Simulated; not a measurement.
## The InAs/GaSb superlattice along [001]: levels across the interface

Wanted: how the levels line up in the InAs/GaSb superlattice along [001]. Spin–orbit coupling is left out of the bands throughout.

Method: DFT, LDA, plane-wave PAW, default files, scalar-relativistic.

## 1. Set-up

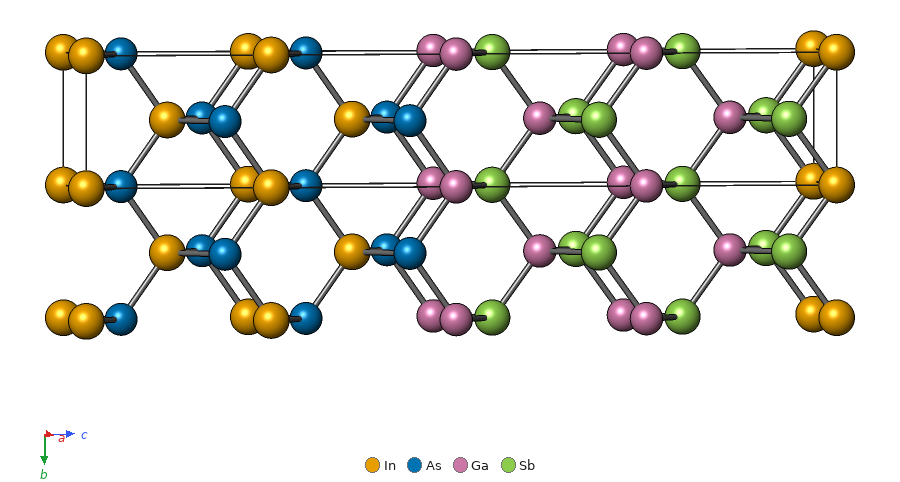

Start, viewed from the side, with the c axis across the page; indium orange, arsenic blue, gallium pink, antimony green. 1×2×1 cells are drawn. Some periodic images of atoms are drawn too.

The cell holds 16 atoms: 4 In, 4 As, 4 Ga and 4 Sb. Its edges and angles: a = 4.268 Å, b = 4.268 Å, c = 24.488 Å, α = 90.0°, β = 90.0°, γ = 90.0°. It derives from InAs and GaSb. How the cell was made: superlattice; lower half InAs; upper half GaSb; 8 atomic planes a side; in-plane lattice 6.036 Å as the cubic edge. The structure's axis is c.

## 2. Relaxing the atoms

Atoms near a foreign or missing neighbour move off the ideal sites, so they are relaxed first.

input.yaml reads:

```yaml
crystal:
  lattice:
    - [4.2680965312, 0.0, 0.0]
    - [0.0, 4.2680965312, 0.0]
    - [0.0, 0.0, 24.4884]
  atoms:
    - { symbol: In, position: [0.0, 0.0, 0.0] }
    - { symbol: As, position: [0.5, 0.0, 0.0616210124] }
    - { symbol: In, position: [0.5, 0.5, 0.1232420248] }
    - { symbol: As, position: [0.0, 0.5, 0.1848630372] }
    - { symbol: In, position: [0.0, 0.0, 0.2464840496] }
    - { symbol: As, position: [0.5, 0.0, 0.308105062] }
    - { symbol: In, position: [0.5, 0.5, 0.3697260744] }
    - { symbol: As, position: [0.0, 0.5, 0.4313470868] }
    - { symbol: Ga, position: [0.0, 0.0, 0.4929680992] }
    - { symbol: Sb, position: [0.5, 0.0, 0.5563470868] }
    - { symbol: Ga, position: [0.5, 0.5, 0.6197260744] }
    - { symbol: Sb, position: [0.0, 0.5, 0.683105062] }
    - { symbol: Ga, position: [0.0, 0.0, 0.7464840496] }
    - { symbol: Sb, position: [0.5, 0.0, 0.8098630372] }
    - { symbol: Ga, position: [0.5, 0.5, 0.8732420248] }
    - { symbol: Sb, position: [0.0, 0.5, 0.9366210124] }
kpoints:
  mp_grid: { grid: [6, 6, 1] }
scf:
  occupations: { method: fermi_dirac, width: 0.02 }
  n_extra_bands: 16
hamiltonian:
  xc: lda
  pseudopotentials: { kind: paw }
output:
  forces: true
relax:
  f_tol: 0.03
  max_steps: 40
  cell: { fix: [a, b, angles] }
```

The run is started by

```sh
$ dft run input.yaml --threads 4 --pin off --max-ram 11264MiB --backend cpu --events-out ev --progress --plain --runs-dir out
```

Numbers of over 12 decimals in the logs are rounded to 6 here.

Log:

```text
scf.n_extra_bands = 16 over 112 filled bands (N_el = 224.0): the run solves 128 bands
Engine: dft, x86_64-unknown-linux-gnu
Pseudopotentials: kind: paw
Pseudopotential: In, paw, valence charge 13, recommended cutoff 420 eV (normal), In.paw
Pseudopotential: As, paw, valence charge 15, recommended cutoff 420 eV (normal), As.paw
Pseudopotential: Ga, paw, valence charge 13, recommended cutoff 420 eV (normal), Ga.paw
Pseudopotential: Sb, paw, valence charge 15, recommended cutoff 420 eV (normal), Sb.paw
Functional definition: SPW92
  exchange = slater_x
  correlation = pw_c
Crystal: 16 atoms, lattice volume = 446.097 Å³
Basis set: ecut = 420 eV, 8665 PW (Γ)
Bands: 128, of which v1, the nominal top of the filled ones, is band 112 counted from 1 (111 counted from 0)
Symmetry: 4 space group operations
Space group: Pmm2 (ITA 25), of the structure as read, at distance tolerance 7.6e-5 Å
k-points: 16 of 36
Non-local potential: In, projectors of the file, l = 0: 2, l = 1: 2, l = 2: 2, l = 3: 2
Non-local potential: As, projectors of the file, l = 0: 2, l = 1: 2, l = 2: 3, l = 3: 1
Non-local potential: Ga, projectors of the file, l = 0: 2, l = 1: 2, l = 2: 3, l = 3: 1
Non-local potential: Sb, projectors of the file, l = 0: 2, l = 1: 2, l = 2: 2, l = 3: 2
PAW form: soft (Blöchl's): semilocal exchange-correlation on the pseudo side does not see the compensation charge
PAW frozen core: In, regenerated for the run's functional, and the local potential with it (the file was generated under x = pbe(κ = 0.804, μ = 0.219515), c = pbe(β = 0.066725))
PAW frozen core: As, regenerated for the run's functional, and the local potential with it (the file was generated under x = pbe(κ = 0.804, μ = 0.219515), c = pbe(β = 0.066725))
PAW frozen core: Ga, regenerated for the run's functional, and the local potential with it (the file was generated under x = pbe(κ = 0.804, μ = 0.219515), c = pbe(β = 0.066725))
PAW frozen core: Sb, regenerated for the run's functional, and the local potential with it (the file was generated under x = pbe(κ = 0.804, μ = 0.219515), c = pbe(β = 0.066725))
PAW one-centre angular grid: In, 590 points (default); XC on 64 Gauss nodes
PAW one-centre angular grid: As, 590 points (default); XC on 64 Gauss nodes
PAW one-centre angular grid: Ga, 590 points (default); XC on 64 Gauss nodes
PAW one-centre angular grid: Sb, 590 points (default); XC on 64 Gauss nodes
Initial density: superposition of atomic densities (neutral atoms: chi_scale 0, normalization atom), corrected by the library's trained network
Initial wavefunctions: pseudopotential atomic-orbital guess
Functional: x = slater, c = lda
SCF iter   1: F=—  HF=-81096.818264 eV  |F-HF|=—  |Δ(HF+E_count)|=         —  Δρ=6.62e-3  dr2=1.38e-1  ethr=1.77e-3  ⟨swp⟩=6.2  Hψ=8373  notcnv=0  defer=9
preconditioner: auto → LDOS  [metal: Δε(μ)=0.018 eV  Ē_g=13.125 eV  σ=0.020 eV  W_gap=0.22  n_scr=114 (ndim 8)  ℏωp=21.1 eV  f_vac=0.095  D(μ)=1.39/eV (n_scr^D=4)  β→1.0]
SCF iter   2: F=—  HF=-81096.803778 eV  |F-HF|=—  |Δ(HF+E_count)|=   1.45e-2  Δρ=3.50e-3  dr2=5.71e-2  ethr=6.14e-5  ⟨swp⟩=3.0  Hψ=4421  notcnv=0  defer=141
SCF iter   3: F=—  HF=-81096.776200 eV  |F-HF|=—  |Δ(HF+E_count)|=   2.76e-2  Δρ=6.19e-4  dr2=2.25e-3  ethr=2.55e-5  ⟨swp⟩=3.0  Hψ=3923  notcnv=0  defer=141
SCF iter   4: F=—  HF=-81096.775289 eV  |F-HF|=—  |Δ(HF+E_count)|=   9.10e-4  Δρ=1.82e-4  dr2=4.78e-4  ethr=1.00e-6  ⟨swp⟩=2.0  Hψ=3729  notcnv=0  defer=141
SCF iter   5: F=—  HF=-81096.775172 eV  |F-HF|=—  |Δ(HF+E_count)|=   1.17e-4  Δρ=2.54e-5  dr2=6.55e-6  ethr=2.13e-7  ⟨swp⟩=2.0  Hψ=3076  notcnv=0  defer=141
SCF iter   6: F=—  HF=-81096.775219 eV  |F-HF|=—  |Δ(HF+E_count)|=   4.64e-5  Δρ=9.98e-6  dr2=7.94e-7  ethr=2.92e-9  ⟨swp⟩=2.0  Hψ=3773  notcnv=0  defer=141
SCF iter   7: F=—  HF=-81096.775219 eV  |F-HF|=—  |Δ(HF+E_count)|=   8.12e-8  Δρ=3.44e-6  dr2=1.06e-7  ethr=4.46e-11  ⟨swp⟩=5.0  Hψ=7182  notcnv=0
SCF iter   8: F=-81096.775219 eV  HF=-81096.775219 eV  |F-HF|=9.40e-9  |Δ(HF+E_count)|=   1.47e-8  Δρ=1.35e-6  dr2=1.31e-8  ethr=4.46e-11  ⟨swp⟩=4.0  Hψ=6778  notcnv=0
SCF 1 converged in 8 iterations: F = -81096.775219 eV  dr2 = 1.31e-8
  greatest PAW one-centre occupation: 0.999 electrons in one spin orbital (limit 2), on the As atom at site 7 (counted from 0), in its partial waves of l = 2
relax step   1: F+E_penalty+E_count = -81096.77521867 eV  Δ(F+E_penalty+E_count) = +0.000e0 eV  max|allowed force component| = 1.365e0 eV/Å  Δτ_max = 0.0000 Å  P = -0.427 GPa  Ω = 446.097 Å³  fix = [a, b, alpha, beta, gamma]  reactions: a -0.355, b +0.082 GPa  (8 SCF iters, dr2 threshold 1.00e-7 eV, accepted)
Crystal: 16 atoms, lattice volume = 441.232 Å³
Basis set: ecut = 420 eV, 8577 PW (Γ)
Initial density: handed on by an earlier stage of this run
Initial wavefunctions: those handed on with the density
iter 1 solved again at ethr=3.94e-5 eV; its pass at ethr=3.10e-3 eV (dr2=8.82e-2 eV) is discarded
SCF iter   1: F=—  HF=-81096.972729 eV  |F-HF|=—  |Δ(HF+E_count)|=         —  Δρ=5.13e-3  dr2=8.77e-2  ethr=3.94e-5  ⟨swp⟩=3.5  Hψ=10384  notcnv=0
preconditioner: auto → LDOS  [insulator: Δε(μ)=0.081 eV  Ē_g=13.184 eV  σ=0.020 eV  W_gap=0.76  n_scr=114 (ndim 8)  ℏωp=21.2 eV  f_vac=0.075  D(μ)=0.80/eV (n_scr^D=4)  ε∞_Penn≈3.6  β→1.0]
SCF iter   2: F=—  HF=-81096.963068 eV  |F-HF|=—  |Δ(HF+E_count)|=   9.66e-3  Δρ=1.67e-3  dr2=6.42e-2  ethr=3.92e-5  ⟨swp⟩=4.9  Hψ=4306  notcnv=0  defer=1
SCF iter   3: F=—  HF=-81096.955434 eV  |F-HF|=—  |Δ(HF+E_count)|=   7.63e-3  Δρ=5.61e-4  dr2=1.63e-2  ethr=2.87e-5  ⟨swp⟩=3.5  Hψ=3374  notcnv=0  defer=60
SCF iter   4: F=—  HF=-81096.953467 eV  |F-HF|=—  |Δ(HF+E_count)|=   1.97e-3  Δρ=2.27e-4  dr2=1.73e-3  ethr=7.27e-6  ⟨swp⟩=2.2  Hψ=2473  notcnv=0  defer=117
SCF iter   5: F=—  HF=-81096.953223 eV  |F-HF|=—  |Δ(HF+E_count)|=   2.45e-4  Δρ=6.85e-5  dr2=4.57e-5  ethr=7.73e-7  ⟨swp⟩=2.0  Hψ=2524  notcnv=0  defer=117
SCF iter   6: F=—  HF=-81096.953274 eV  |F-HF|=—  |Δ(HF+E_count)|=   5.17e-5  Δρ=2.29e-5  dr2=2.36e-6  ethr=2.04e-8  ⟨swp⟩=2.0  Hψ=3274  notcnv=0  defer=117
SCF iter   7: F=-81096.953274 eV  HF=-81096.953275 eV  |F-HF|=6.76e-7  |Δ(HF+E_count)|=   2.95e-7  Δρ=9.68e-6  dr2=8.77e-7  ethr=7.14e-10  ⟨swp⟩=4.5  Hψ=6827  notcnv=0
SCF 2 converged in 7 iterations: F = -81096.953274 eV  dr2 = 8.77e-7
relax step   2: F+E_penalty+E_count = -81096.95327410 eV  Δ(F+E_penalty+E_count) = -1.781e-1 eV  max|allowed force component| = 8.137e-1 eV/Å  Δτ_max = 0.1947 Å  P = -0.048 GPa  Ω = 441.232 Å³  energy of the carried Pulay correction = +8.760e-4 eV  fix = [a, b, alpha, beta, gamma]  reactions: a +0.411, b -0.287 GPa  (7 SCF iters, dr2 threshold 1.60e-6 eV, accepted)
Crystal: 16 atoms, lattice volume = 439.941 Å³
Basis set: ecut = 420 eV, 8553 PW (Γ)
iter 1 solved again at ethr=2.39e-5 eV; its pass at ethr=3.10e-3 eV (dr2=5.36e-2 eV) is discarded
SCF iter   1: F=—  HF=-81097.046945 eV  |F-HF|=—  |Δ(HF+E_count)|=         —  Δρ=5.07e-3  dr2=5.36e-2  ethr=2.39e-5  ⟨swp⟩=3.1  Hψ=8724  notcnv=0
preconditioner: auto → LDOS  [insulator: Δε(μ)=0.087 eV  Ē_g=13.196 eV  σ=0.020 eV  W_gap=0.78  n_scr=114 (ndim 8)  ℏωp=21.2 eV  f_vac=0.076  D(μ)=0.76/eV (n_scr^D=4)  ε∞_Penn≈3.6  β→1.0]
SCF iter   2: F=—  HF=-81097.035402 eV  |F-HF|=—  |Δ(HF+E_count)|=   1.15e-2  Δρ=1.34e-3  dr2=1.61e-2  ethr=2.39e-5  ⟨swp⟩=3.5  Hψ=4218  notcnv=0
SCF iter   3: F=—  HF=-81097.032227 eV  |F-HF|=—  |Δ(HF+E_count)|=   3.18e-3  Δρ=5.10e-4  dr2=5.74e-3  ethr=7.21e-6  ⟨swp⟩=3.4  Hψ=3573  notcnv=0
SCF iter   4: F=—  HF=-81097.031178 eV  |F-HF|=—  |Δ(HF+E_count)|=   1.05e-3  Δρ=1.88e-4  dr2=8.19e-4  ethr=2.56e-6  ⟨swp⟩=2.8  Hψ=3070  notcnv=0
SCF iter   5: F=—  HF=-81097.031085 eV  |F-HF|=—  |Δ(HF+E_count)|=   9.26e-5  Δρ=4.49e-5  dr2=1.12e-5  ethr=3.66e-7  ⟨swp⟩=2.0  Hψ=2857  notcnv=0
SCF iter   6: F=—  HF=-81097.031082 eV  |F-HF|=—  |Δ(HF+E_count)|=   2.75e-6  Δρ=1.52e-5  dr2=2.13e-6  ethr=7.14e-10  ⟨swp⟩=5.1  Hψ=8397  notcnv=0
SCF iter   7: F=-81097.031082 eV  HF=-81097.031082 eV  |F-HF|=2.10e-7  |Δ(HF+E_count)|=   1.28e-7  Δρ=5.05e-6  dr2=2.57e-7  ethr=7.14e-10  ⟨swp⟩=4.4  Hψ=6176  notcnv=0
SCF 3 converged in 7 iterations: F = -81097.031082 eV  dr2 = 2.57e-7
relax step   3: F+E_penalty+E_count = -81097.03108193 eV  Δ(F+E_penalty+E_count) = -7.781e-2 eV  max|allowed force component| = 8.952e-2 eV/Å  Δτ_max = 0.1018 Å  P = +0.081 GPa  Ω = 439.941 Å³  energy of the carried Pulay correction = +1.110e-3 eV  fix = [a, b, alpha, beta, gamma]  reactions: a +0.326, b -0.095 GPa  (7 SCF iters, dr2 threshold 1.60e-6 eV, accepted)
[...]
relax step   4: F+E_penalty+E_count = -81097.03260363 eV  Δ(F+E_penalty+E_count) = -1.522e-3 eV  max|allowed force component| = 5.522e-3 eV/Å  Δτ_max = 0.0146 Å  P = +0.079 GPa  Ω = 439.957 Å³  energy of the carried Pulay correction = +1.107e-3 eV  fix = [a, b, alpha, beta, gamma]  reactions: a +0.269, b -0.041 GPa  (5 SCF iters, dr2 threshold 5.01e-7 eV, accepted)
Initial wavefunctions: pseudopotential atomic-orbital guess (no wavefunctions were taken with the density)
iter 1 solved again at ethr=1.59e-7 eV; its pass at ethr=3.10e-3 eV (dr2=3.57e-4 eV) is discarded
SCF iter   1: F=—  HF=-81097.031504 eV  |F-HF|=—  |Δ(HF+E_count)|=         —  Δρ=1.63e-5  dr2=5.14e-7  ethr=1.59e-7  ⟨swp⟩=3.1  Hψ=13490  notcnv=0
SCF iter   2: F=—  HF=-81097.031557 eV  |F-HF|=—  |Δ(HF+E_count)|=   5.33e-5  Δρ=8.61e-6  dr2=1.23e-6  ethr=2.30e-10  ⟨swp⟩=2.1  Hψ=3850  notcnv=0
SCF iter   3: F=—  HF=-81097.031557 eV  |F-HF|=—  |Δ(HF+E_count)|=   1.91e-7  Δρ=4.73e-6  dr2=9.85e-7  ethr=2.30e-10  ⟨swp⟩=2.1  Hψ=3842  notcnv=0
SCF iter   4: F=—  HF=-81097.031557 eV  |F-HF|=—  |Δ(HF+E_count)|=   1.51e-7  Δρ=2.27e-6  dr2=5.49e-8  ethr=2.30e-10  ⟨swp⟩=2.0  Hψ=2318  notcnv=0
SCF iter   5: F=—  HF=-81097.031557 eV  |F-HF|=—  |Δ(HF+E_count)|=   1.82e-8  Δρ=4.38e-7  dr2=3.35e-9  ethr=2.45e-11  ⟨swp⟩=2.0  Hψ=3840  notcnv=0
SCF iter   6: F=-81097.031557 eV  HF=-81097.031557 eV  |F-HF|=5.82e-11  |Δ(HF+E_count)|=  8.88e-10  Δρ=7.81e-8  dr2=7.67e-11  ethr=1.00e-12  ⟨swp⟩=3.1  Hψ=8314  notcnv=0
SCF 5 converged in 6 iterations: F = -81097.031557 eV  dr2 = 7.67e-11
relax step   5: F+E_penalty+E_count = -81097.03155698 eV  Δ(F+E_penalty+E_count) = +1.047e-3 eV  max|allowed force component| = 5.524e-3 eV/Å  Δτ_max = 0.0000 Å  P = +0.079 GPa  Ω = 439.957 Å³  fix = [a, b, alpha, beta, gamma]  reactions: a +0.270, b -0.041 GPa  stress off target by 9.96e-3 GPa on what of the cell is left free  SCF on the basis re-selected at this cell (its energy is not comparable with the rows above)  (6 SCF iters)
basis re-selected at this cell: Δ(F+E_penalty+E_count) = +1.047e-3 eV, ΔP = -0.000 GPa vs the last step (what re-selecting the basis moved, of the pressure what is left beyond the Pulay correction that the steps carried, after the strain that the cell walked since its last selection, with what the two solves' SCF thresholds leave and, on support functions, any second-order correction that the steps lacked; it is no measure of the basis error at this ecutwfc). The dense FFT grid was sized anew with the basis: this SCF ran on 30×30×162 points, the steps before it on 30×30×180, so part of this shift can come from that change (see relax.cell in the input reference). [rest of the remark cut]
SCF converged after 6 iterations
Free energy (F): -81097.031557 eV
Harris-Foulkes:  -81097.031557 eV  (|F-HF|=5.82e-11)
Internal energy: -81097.030446 eV  (E = F + TS)
E sigma→0 (E₀):  -81097.031001 eV
Entropy (-TS):   -0.001111 eV (-0.069 meV/atom)
Fermi energy:    7.904930 eV
--- Per-component energies (eV) ---
  E_band       = -2314.825467
  E_kinetic    = 2696.696413
  E_local      = -28804.957431  (includes V_loc(G=0)·N_el)
  E_nonlocal   = 1993.239641
  E_hartree    = 13550.030998
  E_xc         = -1998.556676
  E_vxc        = -1349.022041  (∫ρ·V_xc dr)
  E_paw        = -48438.729989  (= ΣΔE_a)
  E_vpaw       = -3950.843398  (= ΣTr[D̂ρ^β])
  E_aug_tail   = -0.000348  (compensation charges beyond the density's cutoff)
  E_ewald      = -20113.341332
  E_core_change = 18.588280  (= ΣΔE_core)
  E_smearing   = -0.001111  (= −TS)
  E_closure    = -0.000000  (closes the sum)
  Σ components = -81097.031557   (vs F -81097.031557, Δ=0.00e0)
--- Forces (eV/Å), atoms counted from 1 ---
  atom   1  In     0.00000000     0.00000000    -0.00328670
  atom   2  As     0.00000000     0.00000000     0.00189935
  atom   3  In     0.00000000     0.00000000    -0.00141590
  atom   4  As     0.00000000     0.00000000     0.00128757
  atom   5  In     0.00000000     0.00000000    -0.00395593
  atom   6  As     0.00000000     0.00000000    -0.00059637
  atom   7  In     0.00000000     0.00000000    -0.00014909
  atom   8  As     0.00000000     0.00000000     0.00207293
  atom   9  Ga     0.00000000     0.00000000    -0.00552406
  atom  10  Sb     0.00000000     0.00000000     0.00258038
  atom  11  Ga     0.00000000     0.00000000    -0.00166846
  atom  12  Sb     0.00000000     0.00000000     0.00398947
  atom  13  Ga     0.00000000     0.00000000    -0.00048311
  atom  14  Sb     0.00000000     0.00000000     0.00043095
  atom  15  Ga     0.00000000     0.00000000     0.00090145
  atom  16  Sb     0.00000000     0.00000000     0.00390935
  max |Σ_I F_I| component: 8.16e-6 eV/Å
--- Stress (GPa, compression-positive) ---
        0.269507       0.000000       0.000000
        0.000000      -0.041230       0.000000
        0.000000       0.000000       0.009961
  P = ⅓ Tr σ = 0.0794 GPa (0.794 kbar)
--- Relaxed structure (4 steps of the walk, 4 accepted, 1 SCFs on fresh bases) ---
  F+E_penalty+E_count = -81097.03155698 eV   max|allowed force component| = 5.524e-3 eV/Å   (the final SCF, on the basis selected at the relaxed cell)
  cell:  # Å, volume = 439.9575 Å³
    - [4.2680965312, 0.0, 0.0]
    - [0.0, 4.2680965312, 0.0]
    - [0.0, 0.0, 24.151396]
  atoms:
    - { symbol: In, position: [0.0, 0.0, 0.00179563] }
    - { symbol: As, position: [0.500000, 0.0, 0.063832] }
    - { symbol: In, position: [0.500000, 0.500000, 0.126450] }
    - { symbol: As, position: [0.0, 0.500000, 0.188520] }
    - { symbol: In, position: [0.0, 0.0, 0.250916] }
    - { symbol: As, position: [0.500000, 0.0, 0.313061] }
    - { symbol: In, position: [0.500000, 0.500000, 0.375268] }
    - { symbol: As, position: [0.0, 0.500000, 0.438016] }
    - { symbol: Ga, position: [0.0, 0.0, 0.491699] }
    - { symbol: Sb, position: [0.500000, 0.0, 0.554262] }
    - { symbol: Ga, position: [0.500000, 0.500000, 0.616721] }
    - { symbol: Sb, position: [0.0, 0.500000, 0.679359] }
    - { symbol: Ga, position: [0.0, 0.0, 0.742073] }
    - { symbol: Sb, position: [0.500000, 0.0, 0.804631] }
    - { symbol: Ga, position: [0.500000, 0.500000, 0.867580] }
    - { symbol: Sb, position: [0.0, 0.500000, 0.929561] }
```

It took 51 s on 4 threads of Intel Xeon 6975P-C (Granite Rapids), shared host; peak memory 1.8 GiB.

The steps of the relaxation:

```
step  energy less that of the first step (eV)  largest force component (eV/Å)  pressure (GPa)  volume (Å³)
   1                                   0.0000                          1.3650           -0.43       446.10
   2                                  -0.1781                          0.8137           -0.05       441.23
   3                                  -0.2559                          0.0895            0.08       439.94
   4                                  -0.2574                          0.0055            0.08       439.96
  5*                                  -0.2563                          0.0055            0.08       439.96
```

Relaxation steps marked * repeat the geometry before them on a plane-wave basis chosen anew for their cell, so energy and pressure can jump there.

The run keeps the 4 symmetry operations that it works with, so distortions that break them were not tested.

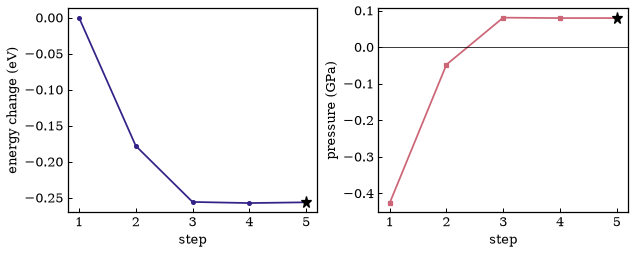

Energy and pressure along the relaxation. Stars mark steps on a basis chosen anew.

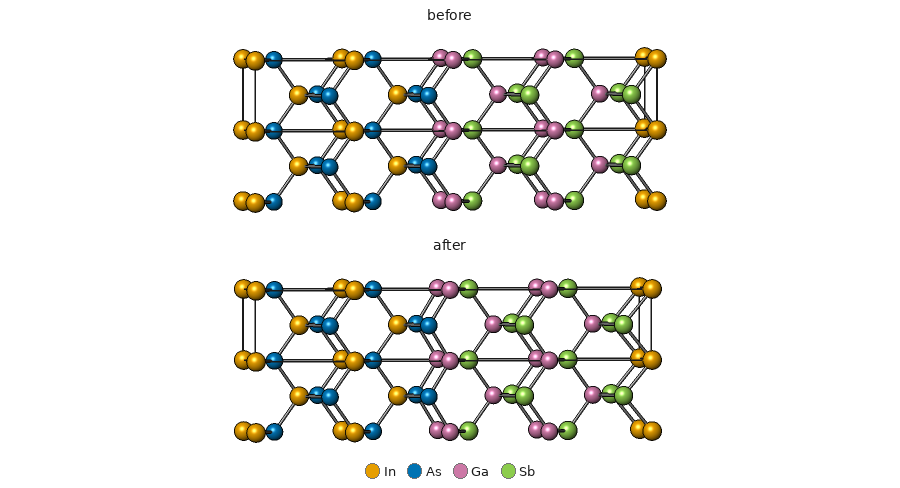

The structure before and after the relaxation, drawn at the same scale.

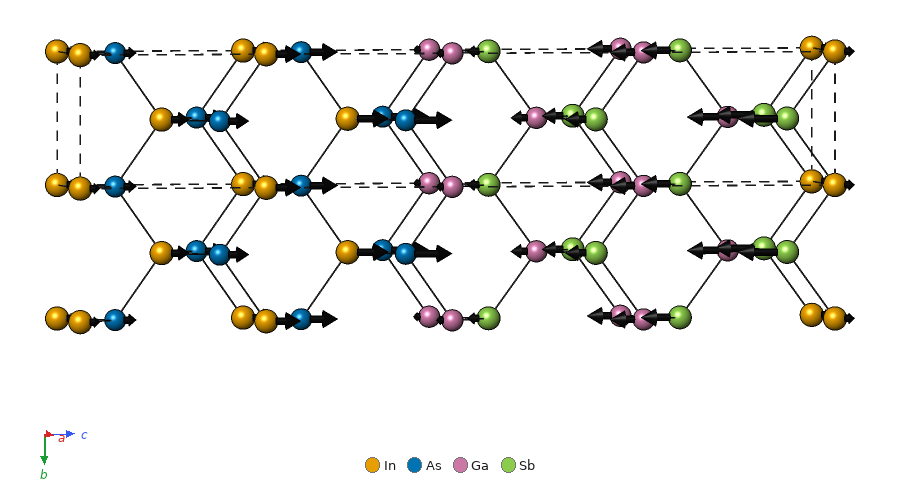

Displacements in the relaxation, exaggerated, measured against the changing cell; the longest in the cell stands for 0.17 Å. 1×2×1 cells are drawn. Some periodic images of atoms are drawn too.

```csv
cell as run,before,after,change
a (Å),4.268,4.268,+0.0 %
b (Å),4.268,4.268,+0.0 %
c (Å),24.488,24.151,-1.4 %
volume (Å³/atom),27.88,27.50,-1.4 %
```

The atoms that moved most (Å, as changes of fractional coordinates times the final cell):

| atom | dx | dy | dz | length |
| --- | --- | --- | --- | --- |
| Sb16 | 0.000 | 0.000 | -0.171 | 0.171 |
| As8 | 0.000 | 0.000 | 0.161 | 0.161 |
| Ga15 | 0.000 | 0.000 | -0.137 | 0.137 |
| In7 | 0.000 | 0.000 | 0.134 | 0.134 |
| Sb14 | 0.000 | 0.000 | -0.126 | 0.126 |
| As6 | 0.000 | 0.000 | 0.120 | 0.120 |
| In5 | 0.000 | 0.000 | 0.107 | 0.107 |
| Ga13 | 0.000 | 0.000 | -0.107 | 0.107 |

Final coordinates:

```cif
data_structure
_symmetry_space_group_name_H-M 'P 1'
_symmetry_Int_Tables_number 1
_cell_length_a 4.2681
_cell_length_b 4.2681
_cell_length_c 24.1514
_cell_angle_alpha 90.000
_cell_angle_beta 90.000
_cell_angle_gamma 90.000
_cell_volume 439.96
loop_
_atom_site_label
_atom_site_type_symbol
_atom_site_fract_x
_atom_site_fract_y
_atom_site_fract_z
_atom_site_occupancy
In1 In 0.00000 0.00000 0.00180 1
As2 As 0.50000 0.00000 0.06383 1
In3 In 0.50000 0.50000 0.12645 1
As4 As 0.00000 0.50000 0.18852 1
In5 In 0.00000 0.00000 0.25092 1
As6 As 0.50000 0.00000 0.31306 1
In7 In 0.50000 0.50000 0.37527 1
As8 As 0.00000 0.50000 0.43802 1
Ga9 Ga 0.00000 0.00000 0.49170 1
Sb10 Sb 0.50000 0.00000 0.55426 1
Ga11 Ga 0.50000 0.50000 0.61672 1
Sb12 Sb 0.00000 0.50000 0.67936 1
Ga13 Ga 0.00000 0.00000 0.74207 1
Sb14 Sb 0.50000 0.00000 0.80463 1
Ga15 Ga 0.50000 0.50000 0.86758 1
Sb16 Sb 0.00000 0.50000 0.92956 1
```

Numbers from this step:

| Quantity | Value |
| --- | --- |
| free energy | -81097.0316 eV |
| energy at zero smearing | -81097.0310 eV |
| smearing term TS | 0.001111 eV |
| Fermi energy | 7.905 eV |
| symmetry operations | 4 |
| pressure | 0.07941 GPa |

The relaxation ends with a largest force component of 0.0055 eV/Å.

(Continued in part 2 of 3.)

[Logs are printed without paths, hosts, clocks, repeated set-up lines and the standing remarks that a program may print on its own settings, such as how far it seeks lower states.]

[Hosts, paths, dates, database ids (printed as entryN), source tags and the programs' standing remarks are cut or masked in the printed files.]

[Maps of the electrostatic potential energy from the program leave out the sawtooth potential of an applied field or a dipole correction, so their vacuum need not be flat; work functions include it.]
